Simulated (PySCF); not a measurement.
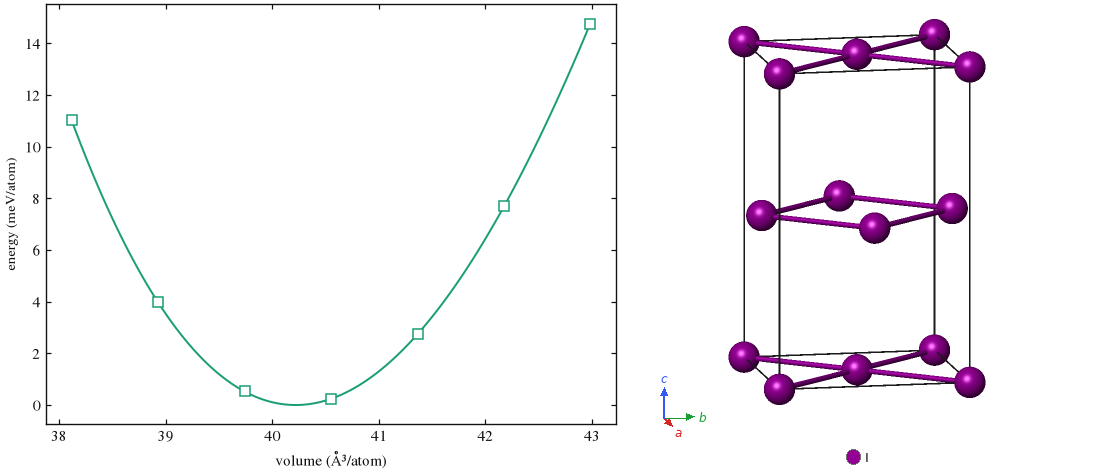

Method: periodic DFT in Gaussian orbitals, no spin polarisation; energies at scaled volumes of the given cell, shape and fractions fixed, counted from the fit's minimum, third-order Birch-Murnaghan fit (PySCF 2.14.0). Level: PBEsol.

| setting | value |
| --- | --- |
| k mesh | 10×10×10 |
| occupations | Fermi–Dirac |
| smearing width | 0.05 eV |
| potentials | DZVP MOLOPT SR/GTH PBE |
| density cutoff | 50 Ha |
| program settings | basis I DZVP-MOLOPT-SR-GTH-q7 |

Structure:
```yaml
crystal:
  lattice:
    - [0.00000, 2.36560, 3.90984]
    - [2.19225, 0.00000, 3.90984]
    - [2.19225, 2.36560, 0.00000]
  atoms:
    - { symbol: I, position: [0.00000, 0.00000, 0.00000] }
```

**Figure.** Energy against volume for I, space group Fmmm (No. 69). The conventional cell is drawn beside the plot.

A third-order Birch–Murnaghan fit gives V0 = 40.22 Å³/atom, B0 = 28.7 GPa and B′ = 5.4. The energy is 11.01 meV/atom at volume 38.12 Å³/atom and 14.76 meV/atom at 42.99 Å³/atom; the lowest computed point is at volume 40.55 Å³/atom (0.24 meV/atom), and no other minimum shows.

Caveats: shape and atomic fractions are frozen while scaling, which makes layered, chain and framework solids too stiff.

The PySCF run behind this took 18 min (wall time) on 2 threads of Intel Xeon at 2.5 GHz (Skylake/Cascade Lake). The host was shared with other jobs, which can slow a run.
